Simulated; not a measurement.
# Preparing MgO (Fm-3m) as a host crystal

Before any defect goes in: MgO (Fm-3m) at rest, and how it screens a charge.

Calculated with an electronic-structure code; plane-wave PAW DFT, PBEsol; relaxation of the host's cell and atoms; PAW set soft_1, in the first sound run; inputs show where later runs differ.

The experiments to compare with:

For MgO, rocksalt (phase in multiphase steam-pyrolysed phosphate tailings), “Study on Pyrolysis Characteristics of Phosphate Tailings under H2O Atmosphere” (2024, pmc:11084758) gives, by powder XRD, Rietveld refinement: lattice constant a 4.21322 ± 5e-05 Å [refined as one phase in multiphase pyrolysed phosphate tailings, not a pure sample].

“Infrared Optical Properties of Ferropericlase (Mg1-xFexO): Experiment and Theory” (2007, arxiv:0704.2267) reports for MgO, rocksalt, by infrared reflectance, oscillator fit (wedged single crystal slab, 295 K): ε∞ (high-frequency dielectric constant) 2.95 ± 0.1.

Report form: the programs' logs are mostly left out.

### Step 1. Set-up

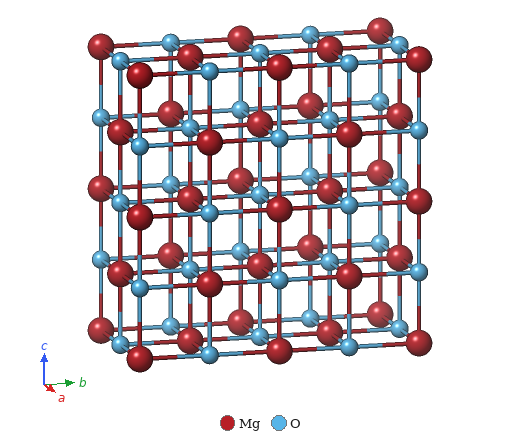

The starting structure, seen slightly off an axis (magnesium red, oxygen blue). 1×2×2 cells are drawn. This picture shows the conventional cell, with its axes. Some periodic images of atoms are drawn too.

### Step 2. Host cell relaxation

Lattice and positions are set free, within the symmetry that the program keeps.

Contents of cell/input.yaml:

```yaml
crystal:
  lattice:
    - [0.0, 2.0970014, 2.0970014]
    - [2.0970014, 0.0, 2.0970014]
    - [2.0970014, 2.0970014, 0.0]
  atoms:
    - { symbol: Mg, position: [0.0, 0.0, 0.0] }
    - { symbol: O, position: [0.5, 0.5, 0.5] }
basis:
  ecutwfc: 420
  xc_grid: 2
hamiltonian:
  xc: pbesol
  pseudopotentials: { kind: paw, paw: { folder: soft_1 }, xc_functional: pbe }
kpoints:
  mp_grid: { grid: [11, 11, 11] }
scf:
  occupations: { method: fixed }
  max_iter: 100
relax:
  f_tol: 0.005
  max_steps: 60
  cell: {}
output:
  forces: true
  stress: true
checkpoint:
  write: "../cell.run"
  compress: false
  write_wavefunctions: false
  write_every: 100000
```

Started as:

```bash
> dft run input.yaml --threads 32 --pin off --max-ram 84787MiB --backend cuda --events-out ev --progress --plain --runs-dir out --max-vram 78GiB
```

The job ended after 2.1 s (1 × NVIDIA GB200 with 32 threads of Arm Neoverse V2, shared host; peak memory 0.97 GiB).

The steps of the relaxation:

| step | energy less that of the first step (eV) | largest force component (eV/Å) | pressure (GPa) | volume (Å³) |
| --- | --- | --- | --- | --- |
| 1 | 0.0000 | 0.0000 | 2.42 | 18.44 |
| 2 | -0.0011 | 0.0000 | 1.38 | 18.56 |
| 3 | -0.0014 | 0.0000 | 0.03 | 18.71 |
| 4 | -0.0020 | 0.0000 | 0.10 | 18.71 |
| 5 | -0.0020 | 0.0000 | 0.00 | 18.72 |
| 6* | -0.0020 | 0.0000 | 0.00 | 18.72 |

Relaxation steps marked * repeat the geometry before them on a plane-wave basis chosen anew for their cell, so energy and pressure can jump there. The log counts 2 steps on a newly chosen plane-wave basis, not all of them marked here; energy and pressure can jump at such steps.

The run keeps the 48 symmetry operations that it works with, so distortions that break them were not tested.

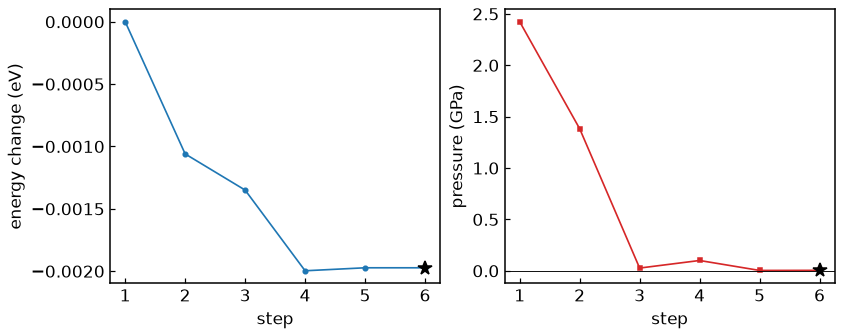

Energy and pressure along the relaxation. Stars mark steps on a basis chosen anew.

| conventional cell, symmetrised | before | after | change |
| --- | --- | --- | --- |
| a (Å) | 4.194 | 4.215 | +0.5 % |
| b (Å) | 4.194 | 4.215 | +0.5 % |
| c (Å) | 4.194 | 4.215 | +0.5 % |
| volume (Å³/atom) | 9.22 | 9.36 | +1.5 % |

The relaxed structure:

```
Mg O
1.0
     0.00000    2.10743    2.10743
     2.10743    0.00000    2.10743
     2.10743    2.10743    0.00000
Mg O
1 1
Cartesian
  0.0000 0.0000 0.0000
  2.1074 2.1074 2.1074
```

This step gave:

* pressure: 0.004259 GPa

The relaxation ends with a pressure of 0.00 GPa.

### Step 3. Dielectric tensors of the host

The response to a uniform electric field gives the electronic dielectric tensor.

This step: plane-wave PAW DFPT, PBEsol; dielectric tensors, Born charges and zone-centre modes of the host; PAW set soft_1.

Contents of eps/input.yaml:

```yaml
crystal:
  lattice:
    - [0.0, 2.1074328536, 2.1074328536]
    - [2.1074328536, 0.0, 2.1074328536]
    - [2.1074328536, 2.1074328536, 0.0]
  atoms:
    - { symbol: Mg, position: [0.0, 0.0, 0.0] }
    - { symbol: O, position: [0.5, 0.5, 0.5] }
basis:
  ecutwfc: 420
hamiltonian:
  xc: pbesol
  pseudopotentials: { kind: paw, paw: { folder: soft_1 }, xc_functional: pbe }
kpoints:
  mp_grid: { grid: [10, 10, 10] }
scf:
  occupations: { method: fixed }
  max_iter: 100
phonons:
  method: dfpt
  dielectric: true
  rigid_motions: translations
```

Elapsed: 3.3 s, on 1 × NVIDIA GB200 with 32 threads; peak memory 1.2 GiB; 22 s of CPU time.

Electronic dielectric tensor:

```
3.24 0.00 0.00
0.00 3.24 0.00
0.00 0.00 3.24
```

Static dielectric tensor:

```
10.37  0.00  0.00
 0.00 10.37  0.00
 0.00  0.00 10.37
```

The electronic dielectric tensor is isotropic, 3.24. The static dielectric tensor is isotropic, 10.37.

### Step 4. Host on a dense mesh

This step: plane-wave PAW DFT, PBEsol; single point of the defect-free host, a test of the k-point sampling; PAW set soft_1.

Contents of dense/input.yaml:

```yaml
crystal:
  lattice:
    - [0.0, 2.1074328536, 2.1074328536]
    - [2.1074328536, 0.0, 2.1074328536]
    - [2.1074328536, 2.1074328536, 0.0]
  atoms:
    - { symbol: Mg, position: [0.0, 0.0, 0.0] }
    - { symbol: O, position: [0.5, 0.5, 0.5] }
basis:
  ecutwfc: 420
  xc_grid: 2
hamiltonian:
  xc: pbesol
  pseudopotentials: { kind: paw, paw: { folder: soft_1 }, xc_functional: pbe }
kpoints:
  mp_grid: { grid: [11, 11, 11] }
scf:
  occupations: { method: fermi_dirac, width: 0.01 }
  max_iter: 100
  lower_state_search: "off"
checkpoint:
  write: "../dense.run"
  compress: false
  write_wavefunctions: false
  write_every: 100000
```

The job ended after 0.89 s (1 × NVIDIA GB200 with 32 threads; peak memory 0.93 GiB).

### Step 5. Defect free supercell at the zone centre

System of this step: MgO (Fm-3m). The cell holds 128 atoms: 64 Mg and 64 O. Cell: a = 11.921 Å, b = 11.921 Å, c = 11.921 Å, α = 60.0°, β = 60.0°, γ = 60.0°.

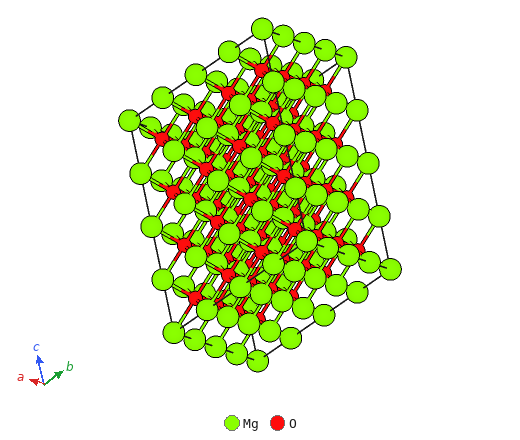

The cell of this step (magnesium green, oxygen red). Bonds to atoms that aren't drawn are left out. Some periodic images of atoms are drawn too.

Contents of pristine.sampling_gamma/input.yaml:

```yaml
crystal:
  lattice:
    - [0.0, 8.4297314145, 8.4297314145]
    - [8.4297314145, 0.0, 8.4297314145]
    - [8.4297314145, 8.4297314145, 0.0]
  atoms:
    - { symbol: Mg, position: [0.0, 0.0, 0.0] }
    - { symbol: O, position: [0.125, 0.125, 0.125] }
    - { symbol: Mg, position: [0.0, 0.0, 0.25] }
    - { symbol: O, position: [0.125, 0.125, 0.375] }
    - { symbol: Mg, position: [0.0, 0.0, 0.5] }
    - { symbol: O, position: [0.125, 0.125, 0.625] }
    - { symbol: Mg, position: [0.0, 0.0, 0.75] }
    - { symbol: O, position: [0.125, 0.125, 0.875] }
    - { symbol: Mg, position: [0.0, 0.25, 0.0] }
    - { symbol: O, position: [0.125, 0.375, 0.125] }
    - { symbol: Mg, position: [0.0, 0.25, 0.25] }
    - { symbol: O, position: [0.125, 0.375, 0.375] }
    - { symbol: Mg, position: [0.0, 0.25, 0.5] }
    - { symbol: O, position: [0.125, 0.375, 0.625] }
    - { symbol: Mg, position: [0.0, 0.25, 0.75] }
    - { symbol: O, position: [0.125, 0.375, 0.875] }
    - { symbol: Mg, position: [0.0, 0.5, 0.0] }
    - { symbol: O, position: [0.125, 0.625, 0.125] }
    - { symbol: Mg, position: [0.0, 0.5, 0.25] }
    - { symbol: O, position: [0.125, 0.625, 0.375] }
    - { symbol: Mg, position: [0.0, 0.5, 0.5] }
    - { symbol: O, position: [0.125, 0.625, 0.625] }
    - { symbol: Mg, position: [0.0, 0.5, 0.75] }
    - { symbol: O, position: [0.125, 0.625, 0.875] }
    - { symbol: Mg, position: [0.0, 0.75, 0.0] }
    - { symbol: O, position: [0.125, 0.875, 0.125] }
    - { symbol: Mg, position: [0.0, 0.75, 0.25] }
    - { symbol: O, position: [0.125, 0.875, 0.375] }
    - { symbol: Mg, position: [0.0, 0.75, 0.5] }
    - { symbol: O, position: [0.125, 0.875, 0.625] }
[... 92 atom lines left out ...]
    - { symbol: Mg, position: [0.75, 0.75, 0.25] }
    - { symbol: O, position: [0.875, 0.875, 0.375] }
    - { symbol: Mg, position: [0.75, 0.75, 0.5] }
    - { symbol: O, position: [0.875, 0.875, 0.625] }
    - { symbol: Mg, position: [0.75, 0.75, 0.75] }
    - { symbol: O, position: [0.875, 0.875, 0.875] }
basis:
  ecutwfc: 420
  xc_grid: 2
hamiltonian:
  xc: pbesol
  pseudopotentials: { kind: paw, paw: { folder: soft_1 }, xc_functional: pbe }
kpoints:
  mp_grid: { grid: [1, 1, 1] }
scf:
  occupations: { method: fermi_dirac, width: 0.01 }
  max_iter: 100
  lower_state_search: "off"
checkpoint:
  write: "../pristine.sampling_gamma.run"
  compress: false
  write_wavefunctions: false
  write_every: 100000
```

Elapsed: 1.5 s, on 1 × NVIDIA GB200 with 32 threads; peak memory 1.2 GiB.

### Step 6. Outcome

```yaml
primitive_cell_vectors_lengths: 2.980, 2.980, 2.980 Å
electronic_dielectric_constant: 3.24
static_dielectric_constant: 10.37
gap_on_the_k_mesh_of_the_response_run_pbesol: 4.62 eV
energy_an_atom_at_the_zone_centre_alone_less_that_on_the_dense_mesh: 0.007 eV
```

What this shows: Step 2: The cell grew by 1.5 % in volume. The k-mesh can miss the band edges, so this gap is an upper bound at this level. All at zero temperature.

Computed beside measured:

| quantity | measured | PBEsol |
| --- | --- | --- |
| lattice constant a (Å) | 4.21322 | 4.215 (+0.0 %) |
| ε∞ (mean of the tensor) | 2.95 | 3.24 (+10.0 %) |

Measured values from pmc:11084758 (2024) and arxiv:0704.2267 (2007).

Verdict: The lattice constant a matches within 0.05 %: good agreement. The ε∞ is off by +10.0 %: fair agreement. The grades are ours: good and fair within 0.7 and 1.5 % for the lattice constant a and 7 and 18 % for the ε∞. For lattice constants the calculation has a static lattice, without zero-point motion or thermal expansion.

[Logs are printed without paths, hosts, clocks, repeated set-up lines and the standing remarks that a program may print on its own settings, such as how far it seeks lower states.]

[Hosts, paths, dates, database ids (printed as entryN), source tags and the programs' standing remarks are cut or masked in the printed files.]

[Runs of the host that timed out are not shown.]

[For some hosts the program warned that the k-mesh of the response run may be too coarse for force constants and the static dielectric constant; such warnings are not always shown.]
